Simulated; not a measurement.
# LiGa with a Ga vacancy: unfolded bands, part 2 of 2

Wanted: the spectral function A(k,E) of LiGa with a Ga vacancy along the parent's path.

DFT, PBEsol, plane-wave PAW, default files, scalar-relativistic.

So far. Step 2 (The host crystal): The run ends at a pressure of -0.78 GPa.

### 4. Unfolding onto the small cell

The supercell folds the bands of 4 small cells together. Projecting each state on the small cell's wave vectors undoes that and gives the initial-state part of what angle-resolved photoemission maps, without matrix elements.

File input.yaml:

```yaml
crystal:
  lattice:
    - [6.169, 0.0, 0.0]
    - [0.0, 6.169, 0.0]
    - [0.0, 0.0, 6.169]
  atoms:
    - { symbol: Ga, position: [0.25, 0.25, 0.75] }
    - { symbol: Ga, position: [0.25, 0.75, 0.25] }
    - { symbol: Ga, position: [0.75, 0.25, 0.25] }
    - { symbol: Ga, position: [0.5042977507, 0.5042977507, 0.5042977507] }
    - { symbol: Ga, position: [-0.0042977507, -0.0042977507, 0.5042977507] }
    - { symbol: Ga, position: [-0.0042977507, 0.5042977507, -0.0042977507] }
    - { symbol: Ga, position: [0.5042977507, -0.0042977507, -0.0042977507] }
    - { symbol: Li, position: [0.25, 0.25, 0.25] }
    - { symbol: Li, position: [0.75, 0.75, 0.25] }
    - { symbol: Li, position: [0.75, 0.25, 0.75] }
    - { symbol: Li, position: [0.25, 0.75, 0.75] }
    - { symbol: Li, position: [-0.0196495814, -0.0196495814, -0.0196495814] }
    - { symbol: Li, position: [0.5196495814, 0.5196495814, -0.0196495814] }
    - { symbol: Li, position: [0.5196495814, -0.0196495814, 0.5196495814] }
    - { symbol: Li, position: [-0.0196495814, 0.5196495814, 0.5196495814] }
kpoints:
  mp_grid: { grid: [6, 6, 6] }
scf:
  occupations: { method: fermi_dirac, width: 0.05 }
  n_extra_bands: 17
hamiltonian:
  xc: pbesol
  pseudopotentials: { kind: paw }
output:
  forces: true
  stress: true
  dos:
    projected: true
    de: 0.05
    e_range: [-30, 12]
    method: { smearing: { sigma: 0.1, scheme: gaussian } }
  eigenstates:
    kpoints:
      - [0.0, 0.0, 0.0]
      - [0.0, 0.1, 0.0]
      - [0.0, 0.2, 0.0]
      - [0.0, 0.3, 0.0]
      - [0.0, 0.4, 0.0]
      - [0.0, 0.5, 0.0]
      # [... 32 more points ...]
      - [0.25, 0.0, 0.0]
      - [0.125, 0.0, 0.0]
    e_range: [-9.0, 4.0]
    unfold: { supercell_matrix: [[-1, 1, 1], [1, -1, 1], [1, 1, -1]] }
  write_density: true
  write_potential: true
  elf: true
  volumetric_format: npy
```

Started as:

```bash
$ dft run input.yaml --threads 2 --pin off --max-ram 6144MiB --backend cpu --events-out ev --progress --plain --runs-dir out
```

Numbers of over 12 decimals in the logs are rounded to 6 here.

The program printed:

```text
[...]
Crystal: 15 atoms, lattice volume = 234.771 Å³
Basis set: ecut = 420 eV, 4625 PW (Γ), exchange–correlation on 90×90×90 points (8 copies of the dense FFT grid, shifted against one another)
Bands: 75, of which v1, the nominal top of the filled ones, is band 58 counted from 1 (57 counted from 0)
Symmetry: 24 space group operations
[...]
k-points: 20 of 216 (time reversal used)
[...]
SCF iter   1: F=—  HF=-27830.807040 eV  |F-HF|=—  |Δ(HF+E_count)|=         —  Δρ=2.68e-3  dr2=1.15e-2  ethr=1.77e-3  ⟨swp⟩=6.3  Hψ=5881  notcnv=0  defer=35
[...]
SCF iter   9: F=-27830.794525 eV  HF=-27830.794525 eV  |F-HF|=1.82e-8  |Δ(HF+E_count)|=   8.13e-8  Δρ=3.73e-6  dr2=3.09e-8  ethr=8.70e-11  ⟨swp⟩=12.9  Hψ=10123  notcnv=0
SCF 1 converged in 9 iterations: F = -27830.794525 eV  dr2 = 3.09e-8
[...]
NSCF: frozen V_eff on 40 k-points
SCF converged after 9 iterations
Free energy (F): -27830.794525 eV
[...]
Internal energy: -27830.777756 eV  (E = F + TS)
E sigma→0 (E₀):  -27830.786141 eV
Entropy (-TS):   -0.016769 eV (-1.118 meV/atom)
Fermi energy:    6.660398 eV
[...]
--- Forces (eV/Å), atoms counted from 1 ---
  atom   1  Ga     0.00000000    -0.00000000     0.00000000
  atom   2  Ga     0.00000000    -0.00000000    -0.00000000
  atom   3  Ga     0.00000000     0.00000000     0.00000000
  atom   4  Ga    -0.01040314    -0.01040314    -0.01040314
  atom   5  Ga     0.01040314     0.01040314    -0.01040314
  atom   6  Ga     0.01040314    -0.01040314     0.01040314
  atom   7  Ga    -0.01040314     0.01040314     0.01040314
  atom   8  Li    -0.00000000     0.00000000     0.00000000
  atom   9  Li    -0.00000000    -0.00000000    -0.00000000
  atom  10  Li    -0.00000000    -0.00000000     0.00000000
  atom  11  Li    -0.00000000     0.00000000    -0.00000000
  atom  12  Li    -0.00595305    -0.00595305    -0.00595305
  atom  13  Li     0.00595305     0.00595305    -0.00595305
  atom  14  Li     0.00595305    -0.00595305     0.00595305
  atom  15  Li    -0.00595305     0.00595305     0.00595305
  max |Σ_I F_I| component: 1.70e-16 eV/Å
--- Stress (GPa, compression-positive) ---
       -1.436157      -0.000000       0.000000
        0.000000      -1.436157       0.000000
        0.000000       0.000000      -1.436157
  P = ⅓ Tr σ = -1.4362 GPa (-14.362 kbar)
--- Band table (eV; the first three rows and the last of 20) ---
  k-point 0: bands = [... 54 lower, 4.9821, 4.9821, 7.4027, 7.4027, 7.5322, 7.5322, 7.5322, 7.8825, ... 13 higher]
  k-point 1: bands = [... 54 lower, 4.9584, 4.9584, 7.2485, 7.3728, 7.3728, 7.5118, 7.7841, 7.7862, ... 13 higher]
  k-point 2: bands = [... 54 lower, 5.0901, 5.0901, 6.3925, 6.5866, 6.5866, 7.7108, 8.0268, 8.7058, ... 13 higher]
  k-point 19: bands = [... 54 lower, 6.5364, 6.5364, 7.3309, 7.3309, 7.3309, 7.7699, 7.7699, 7.7699, ... 13 higher]
```

Elapsed: 70 s, on 2 threads of Arm Neoverse V1, shared host; peak memory 0.84 GiB.

This step gave:

| Quantity | Value |
| --- | --- |
| pressure | -1.436 GPa |
| zero of energy | Fermi level |
| share of occupied states in no projected shell | 0.0053 of the occupied states in the window |
| DOS at the Fermi level | 1.762 states/eV/cell |

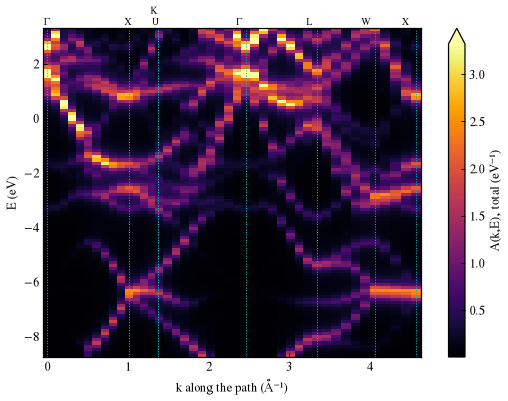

A(k,E), total over k along the path and E. Zero: Fermi level.

Peaks of A(k,E) at the labelled points: for each region the eleven nearest the zero at most, each over 6 % of that point's highest, less those above the energy where the solved bands run out; weight and spread sum the levels within three half widths or 0.3 eV, so near peaks share levels. Peaks of the spectral function, the first 40 of 50 rows:

```csv
point,weight on,E (eV),A (1/eV),weight near the peak,rms spread of levels (eV)
Γ,total,0.88,1.337,0.901,0.176
Γ,total,1.66,6.463,3.39,0.151
Γ,total,2.64,5.362,2.452,0
X,total,-6.36,2.615,1.66,0.104
X,total,-3.32,0.724,0.287,0
X,total,-2.6,2.208,1,0
X,total,-1.68,2.11,0.958,0
X,total,0.82,2.8,1.7,0.139
X,total,2.64,0.42,0.183,0
U,total,-6.4,1.721,0.78,0
U,total,-5.56,1.408,0.63,0
U,total,-3.36,1.415,0.953,0.186
U,total,-3,1.006,1.093,0.272
U,total,-2.6,0.561,0.712,0.314
U,total,-2.28,0.636,0.359,0.159
U,total,-1.42,1.63,0.76,0.035
U,total,-0.4,0.18,0.046,0
U,total,1.02,1.714,0.811,0.056
U,total,1.88,0.243,0.095,0.127
U,total,3.04,1.233,0.562,0.01
K,total,-6.4,1.721,0.78,0
K,total,-5.56,1.408,0.63,0
K,total,-3.36,1.415,0.953,0.186
K,total,-3,1.006,1.093,0.272
K,total,-2.6,0.561,0.712,0.314
K,total,-2.28,0.636,0.359,0.159
K,total,-1.42,1.63,0.76,0.035
K,total,-0.4,0.18,0.046,0
K,total,1.02,1.714,0.811,0.056
K,total,1.88,0.243,0.095,0.127
K,total,3.04,1.233,0.562,0.01
L,total,-8.06,1.606,0.75,0
L,total,-6.74,0.575,0.25,0
L,total,-5.36,1.609,0.75,0
L,total,-3.6,0.557,0.25,0
L,total,-0.36,1.959,1.25,0.121
L,total,0.68,1.89,1.5,0.22
L,total,1.1,1.948,1.5,0.22
L,total,1.72,2.732,1.25,0.026
L,total,2.88,1.686,0.75,0
```

The DOS has structure finer than the step of the table below, so its rows give means over 2 eV, whole bins alone (the curve runs from -16.8 to 4.83 eV). Peaks (eV: height): total -14.7: 177; Ga 4p -2.7: 5.58, -2.1: 5.38, -1.6: 6.67, 1.6: 4.43; Ga 4s -8.0: 3.20, -6.6: 2.55, -4.8: 2.56, 1.6: 2.47; Li 2s 1.6: 1.29, 2.7: 1.14, 3.5: 1.09, 4.7: 1.56; Li 2p* 3.2: 2.12, 3.5: 2.29, 4.0: 2.27, 4.6: 3.31.

* holds the states left over by the projection beside any projected weight of its own. The DOS by E, zero at the Fermi level; means over each step; values in states/eV/cell:

```
E (eV)  total   Ga 4p   Ga 4s   Li 2s   Li 2p*    Ga 3d
   -14   32.0  0.0434  0.0260  0.0129        0     31.9
   -12      0       0       0       0        0        0
   -10  0.293  0.0221   0.151   0.118   5.6e-4   5.0e-4
    -8   2.58   0.583    1.58   0.406  0.00734   0.0113
    -6   2.33   0.899    1.25   0.162  0.00823  0.00905
    -4   2.27    1.37   0.700   0.184   0.0151  0.00648
    -2   5.34    4.38   0.434   0.374    0.145   0.0147
     0   3.17    2.42   0.345   0.197    0.200  0.00949
     2   5.82    2.72    1.16   0.850     1.08   0.0182
```

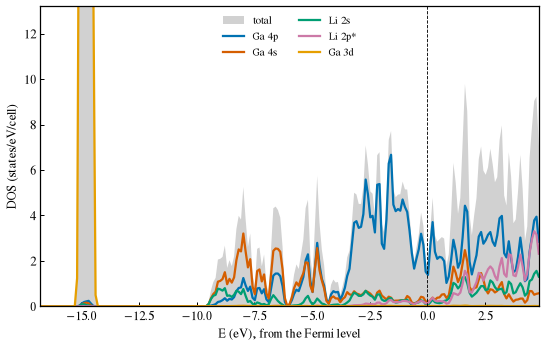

DOS against E. The peaks of deep states run off the scale.

Simulated valence spectra by photon energy, shown to 13 eV, since a deeper line would dwarf them at some energies; the 100 % can be that line's tail at the edge; this run's widths, added to any smearing of the DOS itself: Gaussian 0.45 eV, Lorentzian 0.2 eV plus 0.03 an eV of depth. Intensity against binding energy, zero at the Fermi level; values in % of the maximum within 13 eV:

| binding energy (eV) | 21.2 eV | 60 eV | 1486.7 eV | 5414.7 eV | 9251.7 eV |
| --- | --- | --- | --- | --- | --- |
| 0 | 27.8 | 3.38 | 11.5 | 20.2 | 16.7 |
| 2 | 92.4 | 8.16 | 34.1 | 62.5 | 51.7 |
| 4 | 20.4 | 5.27 | 15.4 | 33.1 | 31.0 |
| 6 | 15.9 | 7.81 | 22.3 | 54.0 | 53.1 |
| 8 | 26.3 | 14.3 | 39.2 | 99.6 | 99.6 |
| 10 | 2.70 | 15.0 | 16.6 | 12.4 | 9.22 |
| 12 | - | 42.9 | 43.2 | 17.7 | 7.82 |

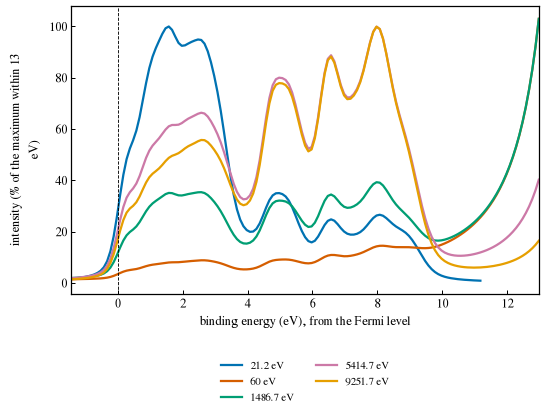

Intensity against binding energy.

Maxima picked by a test of local sharpness, so broad peaks and shoulders can be missing; peaks within 0.45 eV of a curve's cut are left out. Valence peaks, by row:

```csv
photon energy (eV),binding energy (eV),height (% of the maximum within 13 eV),main shell,its share (%)
21.2,8.05,26.55,Ga 4p,51.68
21.2,6.6,24.74,Ga 4p,73.44
21.2,4.95,35.03,Ga 4p,82.19
21.2,2.5,94.92,Ga 4p,86.36
21.2,1.55,100,Ga 4p,91.6
60,14.75,2343,Ga 3d,99.99
60,8.15,14.47,Ga 3d,55.53
60,6.6,10.89,Ga 3d,49.71
60,5.15,9.106,Ga 3d,43.45
1487,14.75,2338,Ga 3d,99.95
1487,8,39.3,Ga 4s,69.53
1487,6.55,34.46,Ga 4s,68.64
1487,5,32.06,Ga 4s,61.51
1487,2.55,35.36,Ga 4p,68.17
1487,1.6,35.09,Ga 4p,76.71
5415,14.75,896.1,Ga 3d,99.63
5415,8,100,Ga 4s,90.54
5415,6.55,88.87,Ga 4s,88.19
5415,5,79.99,Ga 4s,81.7
5415,2.6,66.33,Ga 4p,56.16
9252,14.75,353.6,Ga 3d,99.1
9252,8,100,Ga 4s,94.27
9252,6.55,88.35,Ga 4s,92.37
9252,5,77.88,Ga 4s,87.37
9252,2.6,55.75,Ga 4s,52.13
```

Shapes are the site's partial DOS without matrix elements, which overweights lines from ligand s bands. Intensity against emission energy less the core level's binding energy, zero at the Fermi level; read off at these points; values in % of the unpolarised maximum:

| emission energy less the core level's binding energy (eV) | Ga K-beta valence | Ga L3-N1 |
| --- | --- | --- |
| -16.0 | 1.63 | 1.52 |
| -15.0 | 2.29 | 3.09 |
| -14.0 | 2.40 | 2.64 |
| -13.0 | 2.51 | 2.76 |
| -12.0 | 3.09 | 3.98 |
| -11.0 | 4.28 | 6.96 |
| -10.0 | 6.80 | 17.3 |
| -9.0 | 12.3 | 58.2 |
| -8.0 | 19.8 | 99.6 |
| -7.0 | 25.5 | 88.7 |
| -6.0 | 31.4 | 74.0 |
| -5.0 | 40.8 | 76.1 |
| -4.0 | 51.8 | 42.3 |
| -3.0 | 81.2 | 37.9 |
| -2.0 | 99.6 | 31.3 |
| -1.9 | 99.9 | 30.1 |
| -1.0 | 87.3 | 21.3 |
| 0.0 | 49.5 | 11.9 |
| 1.0 | 21.5 | 3.65 |

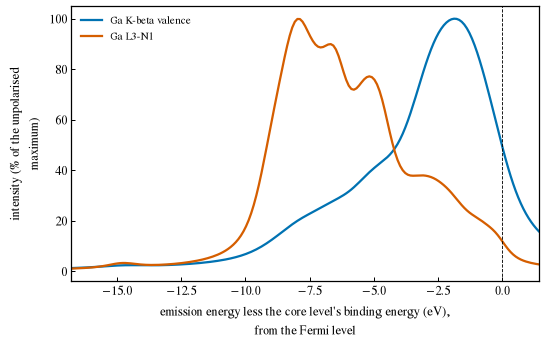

Intensity against emission energy less the core level's binding energy.

Table of broadened DOS, unweighted empty DOS by E, zero at the Fermi level; read off at these points:

| E (eV) | broadened DOS, unweighted empty DOS (states/eV/cell) |
| --- | --- |
| -0.750 | 6.2e-4 |
| -0.500 | 0.0275 |
| -0.250 | 0.352 |
| 0.000 | 1.59 |
| 0.250 | 2.90 |
| 0.500 | 3.03 |
| 0.750 | 2.97 |
| 1.000 | 3.85 |
| 1.250 | 5.14 |
| 1.500 | 6.31 |
| 1.575 | 6.52 |
| 1.750 | 6.13 |
| 2.000 | 5.17 |
| 2.250 | 5.67 |
| 2.500 | 6.15 |
| 2.750 | 6.22 |
| 3.000 | 6.27 |
| 3.075 | 6.29 |
| 3.250 | 6.11 |
| 3.500 | 5.48 |
| 3.750 | 4.96 |
| 4.000 | 4.90 |
| 4.250 | 5.20 |

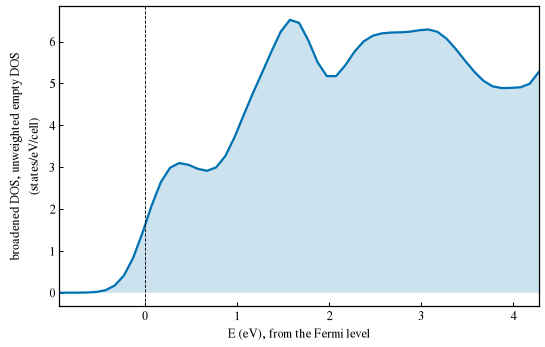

Broadened DOS, unweighted empty DOS, plotted against E.

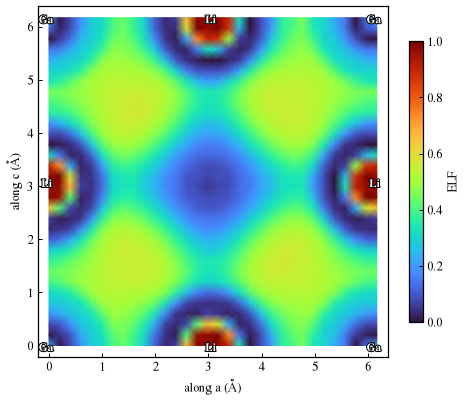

ELF in the ac plane at fractional y = 0.750, through the centre, with atoms of Ga and Li within 0.45 Å of it. It is the smooth field of the valence electrons, not physical close to the nuclei.

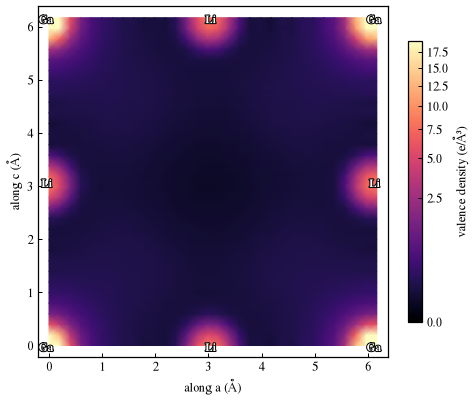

Valence density in the ac plane at fractional y = 0.750, through the centre, with atoms of Ga and Li within 0.45 Å of it. It is the smooth field of the valence electrons, not physical close to the nuclei. The colour scale is stretched toward low values.

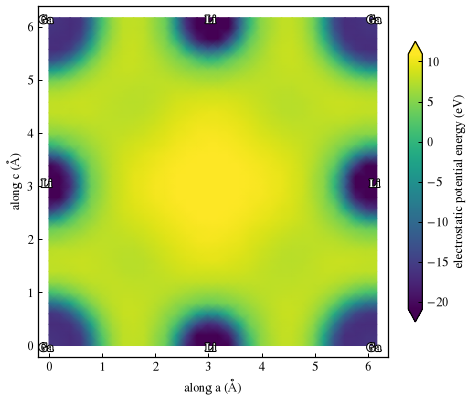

Electrostatic potential energy in the ac plane at fractional y = 0.750, through the centre, with atoms of Ga and Li within 0.45 Å of it. With pseudopotentials it is smooth inside the atoms' cores, unlike the true potential.

The spectra weight each projected shell by its atomic cross section (Dirac–Hartree–Slater) and angular factor, for unpolarised light with the analyser at 45° from the beam. Broadening, on top of any smearing of the DOS itself: a Gaussian of 0.45 eV and a Lorentzian of 0.2 eV plus 0.03 times the binding energy (full widths), Fermi edge at 77 K. Curves are cut 10 eV under the photon energy, above any shell that the free atom's threshold puts out of reach, or at the lower edge of the window: 11.2 eV at 21.2 eV, 16.8 eV at 60 eV, 16.8 eV at 1486.7 eV, 16.8 eV at 5414.7 eV and 16.8 eV at 9251.7 eV. A star in tables and legends marks shells that hold the states left over by the projection (0.5 % of the filled ones), a stand-in for orbitals that the files don't project on. Dipole terms alone, which is rough above 3 keV; no background, satellites or final-state effects.

Share of each shell in the spectrum's area (%), by photon energy:

| shell | 21.2 eV | 60 eV | 1486.7 eV | 5414.7 eV | 9251.7 eV |
| --- | --- | --- | --- | --- | --- |
| Ga 4s | 1.1 | 0.7 | 3.9 | 24.1 | 43.4 |
| Ga 4p | 81.7 | 0.4 | 3.1 | 9.0 | 11.0 |
| Ga 3d | 0.0 | 98.6 | 93.0 | 66.9 | 45.5 |
| Li 2s | 16.7 | 0.2 | 0.0 | 0.0 | 0.0 |

Cross sections used, in Mb an electron:

```
shell  21.2 eV  60 eV  1486.7 eV  5414.7 eV  9251.7 eV
Ga 4s   0.0091  0.060     5.8e-4     4.1e-5     1.2e-5
Ga 4p     0.35  0.013     2.1e-4     6.6e-6     1.3e-6
Ga 3d        -   0.76     0.0015     1.1e-5     1.2e-6
Li 2s     0.47  0.060     1.1e-5     1.7e-7     2.9e-8
```

States with weight above 0.08 nearest the zero at Γ of the zone, within the window kept, -8.9 to 3.3 eV (levels that the program groups as degenerate share a row):

```
E (eV)  weight, total
 -3.33           0.14
 -1.68           0.13
  0.87           0.43
  1.22           0.47
  1.66           2.92
  2.64           2.45
```

States with weight above 0.08 nearest the zero at X of the zone, within the window kept, -8.9 to 3.3 eV (levels that the program groups as degenerate share a row):

```
E (eV)  weight, total
 -6.54           0.67
 -6.33           0.99
 -3.33           0.29
 -2.59           1.00
 -1.68           0.96
  0.74           0.67
  0.87           0.86
  1.22           0.18
  2.64           0.18
```

States with weight above 0.08 nearest the zero at U of the zone, within the window kept, -8.9 to 3.3 eV (levels that the program groups as degenerate share a row):

| E (eV) | weight, total |
| --- | --- |
| -5.56 | 0.63 |
| -3.37 | 0.60 |
| -2.99 | 0.35 |
| -2.60 | 0.14 |
| -2.28 | 0.09 |
| -2.27 | 0.13 |
| -1.41 | 0.72 |
| -0.93 | 0.09 |
| 1.03 | 0.79 |
| 3.05 | 0.52 |

States with weight above 0.08 nearest the zero at K of the zone, within the window kept, -8.9 to 3.3 eV (levels that the program groups as degenerate share a row):

```csv
E (eV),"weight, total"
-5.56,0.63
-3.37,0.60
-2.99,0.35
-2.60,0.14
-2.28,0.09
-2.27,0.13
-1.41,0.72
-0.93,0.09
1.03,0.79
3.05,0.52
```

The largest force component on a free atom is 0.010 eV/Å, so the atoms are at rest for these settings too. At the Fermi level the DOS is 1.76 states/eV a cell, and on the broadened curves Ga 4p holds 78 % of the total there.

### 5. Another try

In this try the input is made faulty on purpose, to show what that does.

This step: DFT, PBEsol, plane-wave PAW, default files, scalar-relativistic; changed: scf.max_iter = 50.

input.yaml, the sections that differ from step 4:

```yaml
scf:
  n_extra_bands: 17
  max_iter: 50
output:
  forces: true
  stress: true
  eigenstates:
    kpoints:
      - [0.0, 0.0, 0.0]
      - [0.0, 0.25, 0.0]
      - [0.0, 0.5, 0.0]
      - [0.0, -0.25, 0.0]
      - [0.125, 0.0, 0.125]
      - [0.25, 0.0, 0.25]
      # [... 10 more points ...]
      - [0.5, 0.0, 0.0]
      - [0.25, 0.0, 0.0]
    e_range: [-9.0, 4.0]
    unfold: { supercell_matrix: [[-1, 1, 1], [1, -1, 1], [1, 1, -1]] }
# crystal, kpoints, hamiltonian: as in step 4
```

The program printed:

```text
Error: YAML parse error: `scf.occupations.method` is required: fixed only where the cell keeps a band gap throughout the run, explicit beside scf.occupations.values (under evaluate: without them), else a smearing such as fermi_dirac (scf.occupations.width is optional; its entry in the input reference gives the default)
```

Run time: 0.02 s. Hardware: 2 threads; peak memory 0.023 GiB.

The input was rejected at the start.

The program's message: “Error: YAML parse error: `scf.occupations.method` is required: fixed only where the cell keeps a band gap throughout the run, explicit beside scf.occupations.values (under evaluate: without them), els …”

The change that led to it: scf.occupations = null.

### 6. What came out

```yaml
least_gap_of_the_main_run_on_its_meshes_and_path: under 0.05 eV or none
weight_of_the_stored_levels_near_the_edges_6_ev_each_way_at_most_held_by_levels_of_under_half_a_state: 40 %, in 9.7 levels a point
strongest_listed_peak_within_13_ev_of_the_zero_at_1486p7_ev: 8.0 eV binding, mostly Ga 4s
strongest_listed_peak_within_13_ev_of_the_zero_at_21p2_ev: 1.6 eV binding, mostly Ga 4p
```

In words: In LiGa with a Ga vacancy, 31 % of the unfolded weight of the stored levels near the edges (6 eV each way at most) lies in levels of weight 0.8 or more, which follow one band of the small cell, and 40 % in levels under 0.5; close or degenerate levels can share a band's weight without a visible splitting, and the cell has no clear gap on its mesh. At 21.2 eV the valence spectrum has its highest listed peaks within 10.8 eV at 1.6 eV (Ga 4p), 2.5 eV (Ga 4p), 5.0 eV (Ga 4p) and 8.1 eV (Ga 4p). At 1486.7 eV the valence spectrum has its highest listed peaks within 13 eV at 1.6 eV (Ga 4p), 2.5 eV (Ga 4p), 5.0 eV (Ga 4s), 6.5 eV (Ga 4s) and 8.0 eV (Ga 4s), and the deeper Ga 3d line at 14.8 eV is higher still (without the spin–orbit splitting that a measurement shows). The shell named is the one with most of the intensity, cross sections included, not always the one with most states there. In the main run, from 1486.7 eV towards hard X-rays the Ga 4s share grows by 40 points, as its cross section falls more slowly with photon energy than those of the shells it gains on. Semilocal functionals put filled localised shells such as Ga 3d too near the top of the filled states. Point labels of the unfolded spectra are those of the small cell's ideal zone; band tables of other cells use their own zones, and a strained cell shifts the points a little. One cell of 15 atoms and one direction of each star were sampled; over many such cells the split levels would merge into broadened bands.

[Logs are printed without paths, hosts, clocks, repeated set-up lines and the standing remarks that a program may print on its own settings, such as how far it seeks lower states.]

[Hosts, paths, dates, database ids (printed as entryN), source tags and the programs' standing remarks are cut or masked in the printed files.]

[Maps of the electrostatic potential energy from the program leave out the sawtooth potential of an applied field or a dipole correction, so their vacuum need not be flat; work functions include it.]
